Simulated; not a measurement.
## Geometry relaxation, with input and output: HfO₂ (part 1 of 2)

- system: HfO₂ (P1, 24 atoms in the cell)
- method: DFT PBEsol, scalar-relativistic, plane waves, PAW, no spin polarisation

The structure derives from a Materials Project entry. It belongs to a series of runs on one base structure; here: the perfect supercell shaken and relaxed. Figures and captions count atoms from 1; the log counts them from 0 in places.

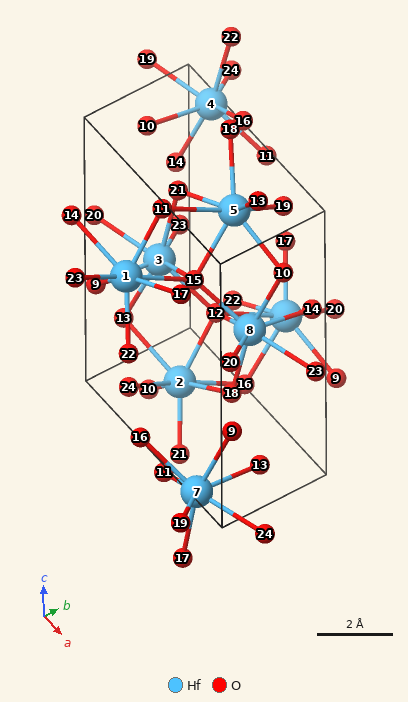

Figure 1. The starting structure (ball-and-stick view of the cell of the calculation, seen slightly off an axis; bonded neighbours outside the cell are drawn too; atoms are numbered from 1 in the order of the input).

### Results in brief

```tsv
quantity	value
outcome	converged
space group (tolerance 0.01 Å)	P1 (1) → P2₁/c (14)
electrons treated	304
free energy	−133802.3045 eV
Fermi energy	16.277 eV
gap on the k-point mesh	4.31 eV
final volume	274.18 Å³
largest force (length of the vector) at the end	0.010 eV/Å
final cell	a = 6.691 Å, b = 7.264 Å, c = 7.264 Å, α = 90.91°, β = 116.23°, γ = 116.23°
hardware	8 threads of Arm Neoverse V1, 112 GiB of memory available, shared host
wall time	27 s (CPU time 3.2 min)
peak memory	1.2 GiB
```

### Remarks

Spin–orbit coupling is left out, which matters for Hf.

### Input file
```yaml
crystal:
  lattice:
    - [-4.2172844662, 0.0, -5.1949677708]
    - [5.0956762483, 5.1770571954, -0.0019235202]
    - [5.0956762483, -5.1770571954, -0.0019235202]
  atoms:
    - { symbol: Hf, position: [0.2929962443, 0.0145275976, 0.5570582126] }
    - { symbol: Hf, position: [0.2956146322, 0.516738944, 0.0568848956] }
    - { symbol: Hf, position: [0.2098456877, 0.4396091821, 0.4883711788] }
    - { symbol: Hf, position: [0.2074555365, 0.9456066975, 0.9751081927] }
    - { symbol: Hf, position: [0.7235467418, 0.4922683281, 0.950913718] }
    - { symbol: Hf, position: [0.716164861, 0.9898482998, 0.4455134194] }
    - { symbol: Hf, position: [0.781027816, 0.0434391931, 0.0063837609] }
    - { symbol: Hf, position: [0.7804235982, 0.5605442308, 0.5163225745] }
    - { symbol: O, position: [0.0066908855, 0.0932281931, 0.3508869107] }
    - { symbol: O, position: [0.000206729, 0.6008984632, 0.8470381627] }
    - { symbol: O, position: [0.4723195489, 0.1293726607, 0.8902037785] }
    - { symbol: O, position: [0.474090611, 0.6340838974, 0.3943766361] }
    - { symbol: O, position: [0.9774923063, 0.3940265015, 0.147125211] }
    - { symbol: O, position: [0.9818367612, 0.8967477742, 0.6384542582] }
    - { symbol: O, position: [0.5229761194, 0.3653501188, 0.6007465846] }
    - { symbol: O, position: [0.5131033084, 0.8547136831, 0.1005785593] }
    - { symbol: O, position: [0.6714679112, 0.0469839296, 0.6930912472] }
    - { symbol: O, position: [0.6621508229, 0.5378110934, 0.2145649755] }
    - { symbol: O, position: [0.8437453932, 0.8067254226, 0.9708416042] }
    - { symbol: O, position: [0.8343720194, 0.3047297459, 0.4746280279] }
    - { symbol: O, position: [0.3326359436, 0.4628459908, 0.814269535] }
    - { symbol: O, position: [0.3435470163, 0.9659247951, 0.3021072431] }
    - { symbol: O, position: [0.1584752866, 0.6998568118, 0.540114786] }
    - { symbol: O, position: [0.1685433836, 0.192003381, 0.0323044333] }
basis:
  ecutwfc: 420
  xc_grid: 2
kpoints:
  mp_grid: { grid: [2, 2, 2], shift: [0.5, 0.5, 0.5] }
hamiltonian:
  xc: pbesol
scf:
  occupations: { method: gaussian, width: 0.02 }
output:
  forces: true
  stress: false
  eigenvalues: true
relax:
  adjacent_minimum: "off"
  f_tol: 0.03
  max_steps: 25
```

Command:
```bash
dft run input.yaml --threads 8 --pin off --max-ram 16384MiB --backend cpu --events-out ev --progress --plain --runs-dir out
```

### The program's output
```
Engine: dft, aarch64-unknown-linux-gnu
Pseudopotentials: kind: paw
Pseudopotential: Hf, paw, valence charge 26, recommended cutoff 420 eV (normal), Hf.paw
Pseudopotential: O, paw, valence charge 6, recommended cutoff 420 eV (normal), O.paw
Functional definition: PBEsol
  exchange = pbesol_x
  correlation = pbesol_c
Crystal: 24 atoms, lattice volume = 274.177 Å³
Basis set: ecut = 420 eV, 5369 PW (Γ), exchange–correlation on 90×100×100 points (8 copies of the dense FFT grid, shifted against one another)
Bands: 183, of which v1, the nominal top of the filled ones, is band 152 counted from 1 (151 counted from 0)
Symmetry: 1 space group operations
Space group: P1 (ITA 1), of the structure as read, at distance tolerance 6.5e-5 Å
k-points: 4 of 8 (time reversal used)
Non-local potential: Hf, projectors of the file, l = 0: 3, l = 1: 2, l = 2: 2, l = 3: 3
Non-local potential: O, projectors of the file, l = 0: 2, l = 1: 2, l = 2: 1
PAW form: soft (Blöchl's): semilocal exchange-correlation on the pseudo side does not see the compensation charge
PAW frozen core: Hf, regenerated for the run's functional, and the local potential with it (the file was generated under x = pbe(κ = 0.804, μ = 0.2195149727645171), c = pbe(β = 0.06672455060314922))
PAW frozen core: O, regenerated for the run's functional, and the local potential with it (the file was generated under x = pbe(κ = 0.804, μ = 0.2195149727645171), c = pbe(β = 0.06672455060314922))
PAW one-centre angular grid: Hf, 590 points (default); XC on 64 Gauss nodes
PAW one-centre angular grid: O, 110 points (default); XC on 64 Gauss nodes
Initial density: superposition of atomic densities (neutral atoms: chi_scale 0, normalization atom), corrected by the library's trained network
Initial wavefunctions: pseudopotential atomic-orbital guess
Functional: x = pbesol(κ = 0.804, μ = 0.12345679012345678), c = pbesol(β = 0.046)
SCF iter   1: F=—  HF=-133801.379854 eV  |F-HF|=—  |Δ(HF+E_count)|=         —  Δρ=1.91e-2  dr2=8.24e-1  ethr=1.77e-3  ⟨swp⟩=6.0  Hψ=2238  notcnv=0  defer=72
preconditioner: auto → Resta (q_TF=auto, 2.776 Å⁻¹)  ε∞=5.5  [insulator: Δε(μ)=3.667 eV  Ē_g=17.973 eV  σ=0.020 eV  W_gap=1.00  n_scr=100 (ndim 8)  ℏωp=38.1 eV  f_vac=0.072  D(μ)=0.00/eV (n_scr^D=0)  ε∞_Penn≈5.5]
SCF iter   2: F=—  HF=-133801.173932 eV  |F-HF|=—  |Δ(HF+E_count)|=   2.06e-1  Δρ=3.19e-3  dr2=1.16e-2  ethr=2.71e-4  ⟨swp⟩=2.0  Hψ=1319  notcnv=0  defer=102
SCF iter   3: F=—  HF=-133801.173981 eV  |F-HF|=—  |Δ(HF+E_count)|=   4.91e-5  Δρ=1.59e-3  dr2=3.84e-3  ethr=3.82e-6  ⟨swp⟩=2.0  Hψ=1095  notcnv=0  defer=102
SCF iter   4: F=—  HF=-133801.174905 eV  |F-HF|=—  |Δ(HF+E_count)|=   9.24e-4  Δρ=6.90e-4  dr2=9.27e-4  ethr=1.26e-6  ⟨swp⟩=2.0  Hψ=1226  notcnv=0  defer=102
SCF iter   5: F=—  HF=-133801.174631 eV  |F-HF|=—  |Δ(HF+E_count)|=   2.75e-4  Δρ=1.66e-4  dr2=6.98e-5  ethr=3.05e-7  ⟨swp⟩=2.0  Hψ=1201  notcnv=0  defer=102
SCF iter   6: F=-133801.174648 eV  HF=-133801.174662 eV  |F-HF|=1.33e-5  |Δ(HF+E_count)|=   3.07e-5  Δρ=7.94e-5  dr2=1.62e-5  ethr=7.40e-9  ⟨swp⟩=10.0  Hψ=3364  notcnv=0
SCF 1 converged in 6 iterations: F = -133801.174648 eV  dr2 = 1.62e-5
  greatest PAW one-centre occupation: 0.999 electrons in one spin orbital (limit 2), on the Hf atom at site 1 (counted from 0), in its partial waves of l = 3
relax step   1: F+E_penalty+E_count = -133801.17464821 eV  Δ(F+E_penalty+E_count) = +0.000e0 eV  max|allowed force component| = 2.076e0 eV/Å  Δτ_max = 0.0000 Å  (6 SCF iters, dr2 threshold 2.25e-5 eV, accepted)
Initial density: handed on by an earlier stage of this run
Initial wavefunctions: those handed on with the density
iter 1 solved again at ethr=2.34e-4 eV; its pass at ethr=3.10e-3 eV (dr2=7.12e-1 eV) is discarded
SCF iter   1: F=—  HF=-133802.185001 eV  |F-HF|=—  |Δ(HF+E_count)|=         —  Δρ=2.12e-2  dr2=7.12e-1  ethr=2.34e-4  ⟨swp⟩=1.0  Hψ=2542  notcnv=0  defer=101
preconditioner: auto → Resta (q_TF=auto, 2.776 Å⁻¹)  ε∞=5.4  [insulator: Δε(μ)=4.489 eV  Ē_g=18.076 eV  σ=0.020 eV  W_gap=1.00  n_scr=100 (ndim 8)  ℏωp=38.1 eV  f_vac=0.072  D(μ)=0.00/eV (n_scr^D=0)  ε∞_Penn≈5.4]
SCF iter   2: F=—  HF=-133802.029556 eV  |F-HF|=—  |Δ(HF+E_count)|=   1.55e-1  Δρ=1.02e-2  dr2=1.33e-1  ethr=2.34e-4  ⟨swp⟩=3.0  Hψ=1161  notcnv=0  defer=101
SCF iter   3: F=—  HF=-133802.002619 eV  |F-HF|=—  |Δ(HF+E_count)|=   2.69e-2  Δρ=3.31e-3  dr2=1.93e-2  ethr=4.37e-5  ⟨swp⟩=3.0  Hψ=1253  notcnv=0  defer=101
SCF iter   4: F=—  HF=-133801.999683 eV  |F-HF|=—  |Δ(HF+E_count)|=   2.94e-3  Δρ=8.83e-4  dr2=1.60e-3  ethr=6.35e-6  ⟨swp⟩=2.0  Hψ=1206  notcnv=0  defer=101
SCF iter   5: F=—  HF=-133801.999750 eV  |F-HF|=—  |Δ(HF+E_count)|=   6.65e-5  Δρ=2.26e-4  dr2=1.54e-4  ethr=5.28e-7  ⟨swp⟩=2.0  Hψ=1215  notcnv=0  defer=101
SCF iter   6: F=—  HF=-133801.999703 eV  |F-HF|=—  |Δ(HF+E_count)|=   4.68e-5  Δρ=1.30e-4  dr2=5.13e-5  ethr=3.29e-8  ⟨swp⟩=9.8  Hψ=3898  notcnv=0
SCF iter   7: F=-133801.999697 eV  HF=-133801.999700 eV  |F-HF|=2.90e-6  |Δ(HF+E_count)|=   2.93e-6  Δρ=5.35e-5  dr2=9.55e-6  ethr=1.69e-8  ⟨swp⟩=5.2  Hψ=2549  notcnv=0
SCF 2 converged in 7 iterations: F = -133801.999697 eV  dr2 = 9.55e-6
relax step   2: F+E_penalty+E_count = -133801.99969702 eV  Δ(F+E_penalty+E_count) = -8.250e-1 eV  max|allowed force component| = 8.020e-1 eV/Å  Δτ_max = 0.1437 Å  (7 SCF iters, dr2 threshold 1.00e-4 eV, accepted)
SCF iter   1: F=—  HF=-133802.388941 eV  |F-HF|=—  |Δ(HF+E_count)|=         —  Δρ=1.33e-2  dr2=2.63e-1  ethr=7.59e-4  ⟨swp⟩=4.0  Hψ=1518  notcnv=0  defer=102
preconditioner: auto → Resta (q_TF=auto, 2.776 Å⁻¹)  ε∞=5.4  [insulator: Δε(μ)=4.280 eV  Ē_g=18.082 eV  σ=0.020 eV  W_gap=1.00  n_scr=100 (ndim 8)  ℏωp=38.1 eV  f_vac=0.072  D(μ)=0.00/eV (n_scr^D=0)  ε∞_Penn≈5.4]
SCF iter   2: F=—  HF=-133802.320344 eV  |F-HF|=—  |Δ(HF+E_count)|=   6.86e-2  Δρ=6.58e-3  dr2=5.70e-2  ethr=8.65e-5  ⟨swp⟩=2.0  Hψ=866  notcnv=0  defer=102
SCF iter   3: F=—  HF=-133802.304057 eV  |F-HF|=—  |Δ(HF+E_count)|=   1.63e-2  Δρ=1.56e-3  dr2=4.38e-3  ethr=1.87e-5  ⟨swp⟩=3.0  Hψ=1244  notcnv=0  defer=102
SCF iter   4: F=—  HF=-133802.303249 eV  |F-HF|=—  |Δ(HF+E_count)|=   8.09e-4  Δρ=4.78e-4  dr2=4.18e-4  ethr=1.44e-6  ⟨swp⟩=2.0  Hψ=1129  notcnv=0  defer=102
SCF iter   5: F=—  HF=-133802.303210 eV  |F-HF|=—  |Δ(HF+E_count)|=   3.83e-5  Δρ=1.27e-4  dr2=3.95e-5  ethr=1.32e-8  ⟨swp⟩=11.0  Hψ=3757  notcnv=0
SCF iter   6: F=-133802.303198 eV  HF=-133802.303199 eV  |F-HF|=1.31e-6  |Δ(HF+E_count)|=   1.15e-5  Δρ=6.06e-5  dr2=9.27e-6  ethr=1.30e-8  ⟨swp⟩=5.8  Hψ=2688  notcnv=0
SCF 3 converged in 6 iterations: F = -133802.303198 eV  dr2 = 9.27e-6
  greatest PAW one-centre occupation: 0.999 electrons in one spin orbital (limit 2), on the Hf atom at site 4 (counted from 0), in its partial waves of l = 3
relax step   3: F+E_penalty+E_count = -133802.30319757 eV  Δ(F+E_penalty+E_count) = -3.035e-1 eV  max|allowed force component| = 5.183e-2 eV/Å  Δτ_max = 0.0996 Å  (6 SCF iters, dr2 threshold 4.02e-5 eV, accepted)
SCF iter   1: F=—  HF=-133802.304596 eV  |F-HF|=—  |Δ(HF+E_count)|=         —  Δρ=7.09e-4  dr2=6.36e-4  ethr=5.40e-6  ⟨swp⟩=2.0  Hψ=1372  notcnv=0  defer=102
preconditioner: auto → Resta (q_TF=auto, 2.776 Å⁻¹)  ε∞=5.4  [insulator: Δε(μ)=4.310 eV  Ē_g=18.071 eV  σ=0.020 eV  W_gap=1.00  n_scr=100 (ndim 8)  ℏωp=38.1 eV  f_vac=0.072  D(μ)=0.00/eV (n_scr^D=0)  ε∞_Penn≈5.4]
SCF iter   2: F=—  HF=-133802.304494 eV  |F-HF|=—  |Δ(HF+E_count)|=   1.02e-4  Δρ=3.70e-4  dr2=1.83e-4  ethr=2.09e-7  ⟨swp⟩=1.0  Hψ=844  notcnv=0  defer=102
SCF iter   3: F=—  HF=-133802.304467 eV  |F-HF|=—  |Δ(HF+E_count)|=   2.71e-5  Δρ=1.07e-4  dr2=2.36e-5  ethr=6.03e-8  ⟨swp⟩=2.0  Hψ=1194  notcnv=0  defer=102
SCF iter   4: F=—  HF=-133802.304517 eV  |F-HF|=—  |Δ(HF+E_count)|=   5.02e-5  Δρ=2.85e-5  dr2=2.55e-6  ethr=7.77e-9  ⟨swp⟩=2.0  Hψ=1110  notcnv=0  defer=102
SCF iter   5: F=—  HF=-133802.304517 eV  |F-HF|=—  |Δ(HF+E_count)|=   8.68e-8  Δρ=1.11e-5  dr2=3.79e-7  ethr=8.38e-10  ⟨swp⟩=2.0  Hψ=1046  notcnv=0  defer=102
SCF iter   6: F=-133802.304517 eV  HF=-133802.304517 eV  |F-HF|=6.90e-9  |Δ(HF+E_count)|=   2.79e-8  Δρ=5.45e-6  dr2=6.93e-8  ethr=3.29e-11  ⟨swp⟩=10.0  Hψ=3473  notcnv=0
SCF 4 converged in 6 iterations: F = -133802.304517 eV  dr2 = 6.93e-8
relax step   4: F+E_penalty+E_count = -133802.30451670 eV  Δ(F+E_penalty+E_count) = -1.319e-3 eV  max|allowed force component| = 7.241e-3 eV/Å  Δτ_max = 0.0069 Å  (6 SCF iters, accepted)
```

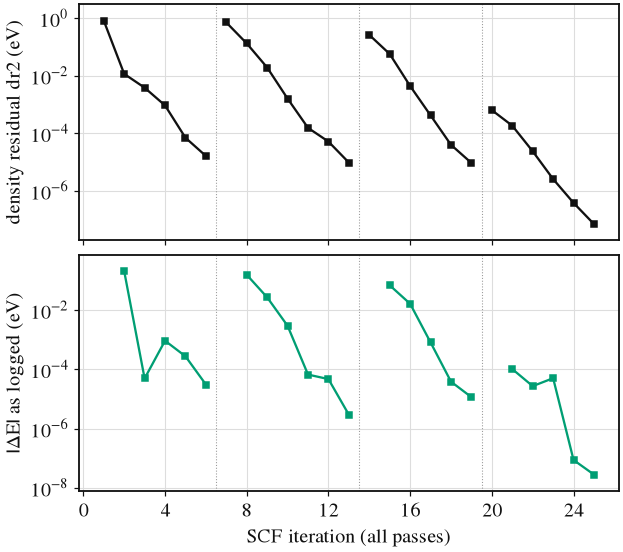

Figure 2. Convergence of the self-consistent field: density residual dr2 and size of the energy change against the SCF iteration. The dotted lines part the SCF passes of the relaxation: geometry steps, rejected trials and re-solves on a re-selected basis. The passes take 6, 7, 6 and 6 iterations.

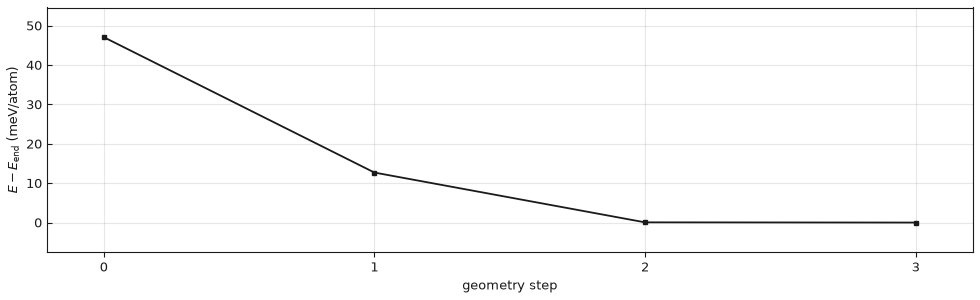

Figure 3. Progress of the relaxation, step by step (the first geometry is step 0 here and step 1 in the log).

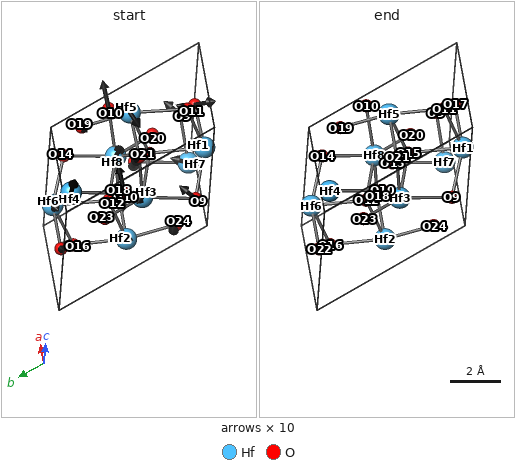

Figure 4. Before (left) and after (right) the relaxation, at one scale (ball-and-stick view of the cell of the calculation, seen at an oblique angle). The black arrows give the displacements, magnified 10 times. After 3 geometry steps the energy has fallen by 47.1 meV per atom. The largest force component goes from 2.1 to 0.0072 eV/Å. The largest moves, 0.12 Å, are those of O10 and O18. Largest moves by element: O 0.12 Å, Hf 0.10 Å. The cell doesn't change. Among the contacts that change: Hf5–O18 2.178 → 2.049 Å, Hf5–O21 2.253 → 2.135 Å, Hf8–O10 2.120 → 2.231 Å, Hf2–O10 2.245 → 2.135 Å. Among the angles that change: Hf3–O21–Hf5 104.1° → 108.9°, Hf1–O9–Hf3 101.1° → 105.7°, Hf2–O10–Hf4 101.6° → 105.7°. The space group (tolerance 0.01 Å) goes from P1 (No. 1) to P2_1/c (No. 14). (Atoms are counted from 1 in the order of the input.)

```
SCF converged after 6 iterations
Free energy (F): -133802.304517 eV
Harris-Foulkes:  -133802.304517 eV  (|F-HF|=6.90e-9)
Internal energy: -133802.304517 eV  (E = F + TS)
E sigma→0 (E₀):  -133802.304517 eV
Fermi energy:    16.276674 eV
--- Per-component energies (eV) ---
  E_band       = 43.182812
  E_kinetic    = 6175.084837
  E_local      = -49010.886866  (includes V_loc(G=0)·N_el)
  E_nonlocal   = -9123.751653
  E_hartree    = 22415.479771
  E_xc         = -3548.352925
  E_vxc        = -3625.738573  (∫ρ·V_xc dr)
  E_paw        = -56894.933098  (= ΣΔE_a)
  E_vpaw       = 10797.490281  (= ΣTr[D̂ρ^β])
  E_aug_tail   = 0.039521  (compensation charges beyond the density's cutoff)
  E_ewald      = -43825.557442
  E_core_change = 10.573339  (= ΣΔE_core)
  E_smearing   = -0.000000  (= −TS)
  E_closure    = 0.000000  (closes the sum)
  Σ components = -133802.304517   (vs F -133802.304517, Δ=0.00e0)
--- Forces (eV/Å), atoms counted from 1 ---
  atom   1  Hf    -0.00063584    -0.00570666    -0.00548765
  atom   2  Hf    -0.00025318    -0.00477694    -0.00296792
  atom   3  Hf     0.00331374    -0.00580565     0.00724548
  atom   4  Hf     0.00321062    -0.00644661     0.00324727
  atom   5  Hf     0.00412812     0.00180563     0.00326149
  atom   6  Hf     0.00657993     0.00302872    -0.00118867
  atom   7  Hf    -0.00232107     0.00180055    -0.00088565
  atom   8  Hf    -0.00543380     0.00238332    -0.00309815
  atom   9  O     -0.00185374     0.00314380    -0.00209692
  atom  10  O     -0.00242385    -0.00051057    -0.00090862
  atom  11  O      0.00216854    -0.00222079     0.00140954
  atom  12  O      0.00064478    -0.00206146     0.00005450
  atom  13  O     -0.00164713     0.00093365    -0.00039746
  atom  14  O      0.00035869     0.00345174     0.00003221
  atom  15  O     -0.00124445     0.00021026    -0.00199734
  atom  16  O      0.00292195    -0.00123085     0.00177156
  atom  17  O     -0.00009398     0.00042737     0.00320851
  atom  18  O      0.00005647     0.00197981     0.00189901
  atom  19  O     -0.00225671    -0.00002861    -0.00254890
  atom  20  O     -0.00331581    -0.00261676    -0.00078644
  atom  21  O     -0.00220628     0.00402573     0.00007776
  atom  22  O     -0.00145284     0.00261831     0.00103100
  atom  23  O      0.00119504     0.00400442    -0.00032110
  atom  24  O      0.00061442     0.00154457    -0.00045119
  max |Σ_I F_I| component: 1.02e-4 eV/Å
--- Band table (eV) ---
  k-point 0: bands = ["-46.0586", "-46.0576", "-46.0574", "-46.0520", "-46.0490", "-46.0437", "-46.0434", "-46.0424", "-15.1264", "-15.1106", "-15.1105", "-15.0742", "-15.0297", "-15.0272", "-15.0254", "-15.0253", "-14.9722", "-14.9656", "-14.9616", "-14.9616", "-14.8298", "-14.8076", "-14.8017", "-14.8016", "-14.7598", "-14.7596", "-14.7334", "-14.7297", "-14.7060", "-14.6849", "-14.6849", "-14.6841", "-3.0776", "-2.9859", "-2.9858", "-2.8642", "-2.4262", "-2.3402", "-2.3344", "-2.3342",
      "-2.0924", "-2.0555", "-2.0552", "-1.8996", "-1.8338", "-1.7991", "-1.7897", "-1.7893", "4.0427", "4.0453", "4.0483", "4.0484", "4.0532", "4.0550", "4.0551", "4.0554", "4.0595", "4.0618", "4.0618", "4.0623", "4.0673", "4.0718", "4.0718", "4.0724", "4.0733", "4.0741", "4.0741", "4.0790", "4.0826", "4.0826", "4.0828", "4.0829", "4.0848", "4.0850", "4.0852", "4.0858", "4.0878", "4.0910", "4.0911", "4.0947",
      "4.0948", "4.0949", "4.0953", "4.0972", "4.0975", "4.1037", "4.1038", "4.1052", "4.1074", "4.1093", "4.1095", "4.1115", "4.1189", "4.1190", "4.1261", "4.1282", "4.1359", "4.1363", "4.1364", "4.1412", "4.1528", "4.1598", "4.1610", "4.1611", "9.0970", "9.0970", "9.2138", "9.3168", "9.7243", "9.7482", "9.8588", "9.8590", "10.0168", "10.0406", "10.0408", "10.1190", "10.1317", "10.4119", "10.4120", "10.7974",
      "10.8038", "10.8861", "10.8862", "11.0252", "11.2562", "11.3060", "11.3064", "11.4114", "11.8042", "11.9275", "12.0926", "12.0930", "12.2413", "12.2423", "12.2591", "12.3719", "12.3777", "12.7701", "12.8651", "12.8653", "12.8826", "13.0873", "13.0879", "13.1755", "13.2402", "13.2936", "13.2943", "13.4586", "13.5003", "13.5004", "13.6532", "13.7808", "18.5777", "18.7597", "18.9358", "18.9365", "19.3909", "19.4438", "19.5507", "19.5510",
      "20.1276", "20.1713", "20.2387", "20.2390", "20.4457", "20.4461", "20.6147", "20.7242", "20.8495", "20.8501", "20.9003", "21.2004", "21.9329", "21.9872", "21.9874", "22.0826", "22.1260", "22.2189", "22.2191", "22.6768", "22.6773", "22.7377", "22.8653"]
```
